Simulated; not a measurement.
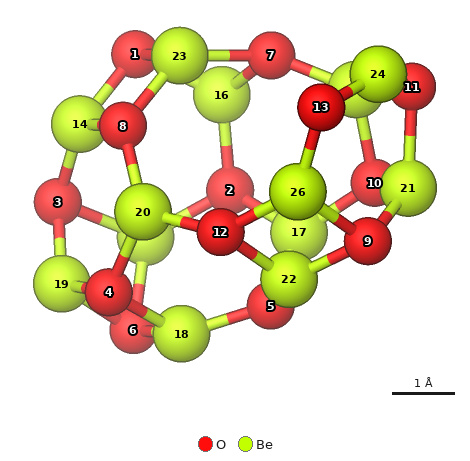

*The structure (ball-and-stick view, seen at a tilt; atoms are numbered from 1 in the order of the input). Sticks mark near contacts.*

## Run report: Be13O13 (charge +1), single-point calculation

Be13O13 (Be13O13 zinc blende off disc), charge +1, multiplicity 2, computed with UKS PBE0-D4/def2-TZVP.

The geometry comes from this level: PBE-D4/def2-SVP.

**Input**
```yaml
crystal:
  periodic: [false, false, false]
  atoms:
    - {symbol: O, position_ang: [-2.102482, -0.625213, 2.163629]}
    - {symbol: O, position_ang: [-2.160688, 0.015789, -0.532306]}
    - {symbol: O, position_ang: [-2.010456, -2.671840, 0.380303]}
    - {symbol: O, position_ang: [0.506233, -2.545233, -0.783709]}
    - {symbol: O, position_ang: [0.154814, -0.152128, -2.061353]}
    - {symbol: O, position_ang: [-1.572379, -2.299084, -1.966303]}
    - {symbol: O, position_ang: [-0.932299, 1.376552, 1.559633]}
    - {symbol: O, position_ang: [0.140667, -1.333693, 1.620001]}
    - {symbol: O, position_ang: [2.223417, 1.603730, -1.219589]}
    - {symbol: O, position_ang: [-0.468771, 2.172099, -0.941476]}
    - {symbol: O, position_ang: [1.029021, 3.237120, 0.633390]}
    - {symbol: O, position_ang: [2.144343, -0.569245, -0.189912]}
    - {symbol: O, position_ang: [3.220061, 1.639268, 1.345574]}
    - {symbol: Be, position_ang: [-1.423261, -1.906799, 1.573107]}
    - {symbol: Be, position_ang: [-2.340620, -1.533239, -0.771903]}
    - {symbol: Be, position_ang: [-2.168332, 0.450989, 0.991018]}
    - {symbol: Be, position_ang: [-0.981135, 0.757733, -1.353723]}
    - {symbol: Be, position_ang: [-0.142841, -1.656809, -2.009956]}
    - {symbol: Be, position_ang: [-0.969250, -3.139138, -0.680743]}
    - {symbol: Be, position_ang: [1.076300, -1.577602, 0.371072]}
    - {symbol: Be, position_ang: [1.062328, 2.580372, -0.897415]}
    - {symbol: Be, position_ang: [1.531265, 0.218023, -1.471382]}
    - {symbol: Be, position_ang: [-0.582266, -0.028057, 2.195503]}
    - {symbol: Be, position_ang: [2.258480, 2.743575, 1.298803]}
    - {symbol: Be, position_ang: [-0.365926, 2.437987, 0.633021]}
    - {symbol: Be, position_ang: [2.873786, 0.804843, 0.114713]}
basis:
  gaussian: {orbitals: def2-TZVP, fitting: {mean_field: def2-universal-jkfit}, initial_orbitals: start.molden}
total_charge: 1
magnetization: {spin_polarized: true, initial_magnetization: 1}
hamiltonian: {xc: pbe0, dispersion: d4}
scf: {omitted_lower_state_checks: [starts]}
output: {orbitals: {seedname: orbitals}}
```

Machine: 2 CPU threads, shared host.

Command:
```bash
dft run in.yaml --threads 2 --pin off --events-out ev --progress --plain --max-ram 22528MiB --backend cuda --devices 0, --max-vram 18GiB
```

**What the program printed**
```
Functional definition: PBE0
  name "PBE0"
  cite "Adamo & Barone, J. Chem. Phys. 110, 6158 (1999) doi:10.1063/1.478522"
  cite "Perdew, Burke & Ernzerhof, Phys. Rev. Lett. 77, 3865 (1996) doi:10.1103/PhysRevLett.77.3865"
  parent pbe
  parameter a = 0.25
  parameter kappa = 0.804
  parameter beta = 0.06672455060314922
  exchange = (1 - a)*pbe_x(kappa = kappa, mu = beta*pi^2/3) + a*exact_x
  correlation = pbe_c(beta = beta)
these checks for a lower state are left out or cut short: starts
1664 factors; integrals over basis functions are off by at most 3.1e0 eV
mean field evaluation 1: about -31825.8706 eV, gradient 2.3e2 eV
mean field evaluation 2: about -31842.6690 eV, gradient 1.6e1 eV
mean field evaluation 4: about -31844.0169 eV, gradient 1.6e-1 eV
mean field evaluation 8: about -31844.0084 eV, gradient 5.6e-3 eV
mean field evaluation 16: about -31844.0084 eV, gradient 3.1e-5 eV
mean field -31844.00835893 eV, -1170.2457225465 hartree, gradient 1.7e-5 eV, S^2 0.759504; 0 other end points of the search recorded, 0 dependent functions left out
reference -31844.00845960 eV, -1170.2457262460 hartree; 78, 77 occupied and 572, 573 virtual orbitals, 1664 factors
Total energy: -31845.35608811 eV, -1170.2952506804 hartree
Checks for a lower state left out: starts
```

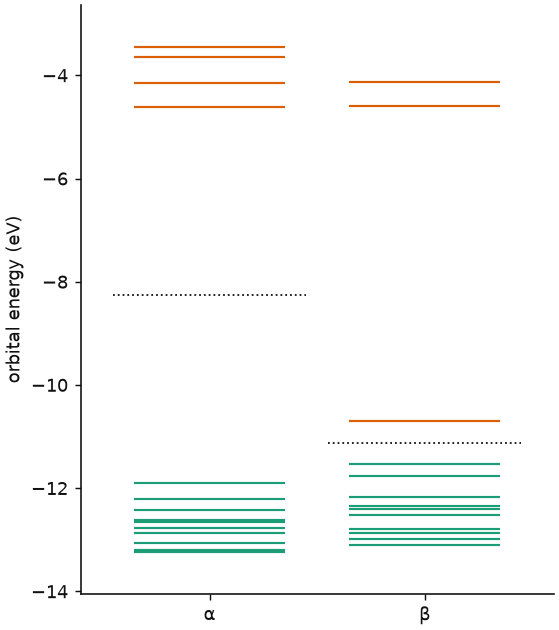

*Orbital energies near the frontier for α and β spins; the dotted line parts filled from empty levels, and levels within 0.02 eV of each other stand side by side.*

α: highest filled −11.89 eV, lowest empty −4.61 eV, 7.28 eV apart; β: highest filled −11.54 eV, lowest empty −10.69 eV, 0.85 eV apart.

**Key numbers**

| quantity | value |
| --- | --- |
| outcome | converged |
| total energy | −31845.3561 eV |
| mean-field energy | −31844.0085 eV |
| dispersion energy | −1.3476 eV |
| ⟨S²⟩ | 0.760 |
| SCF solution under orbital rotations | stable |
| HOMO (either spin) | −11.54 eV |
| LUMO (either spin) | −10.69 eV |
| wall time | 7.5 s (CPU time 8.1 s) |
| peak memory | 1.3 GiB |

Hardware used: one NVIDIA H100 GPU, with 2 threads of AMD EPYC 7R13. The machine and GPU were shared with other jobs. The program was a development build.
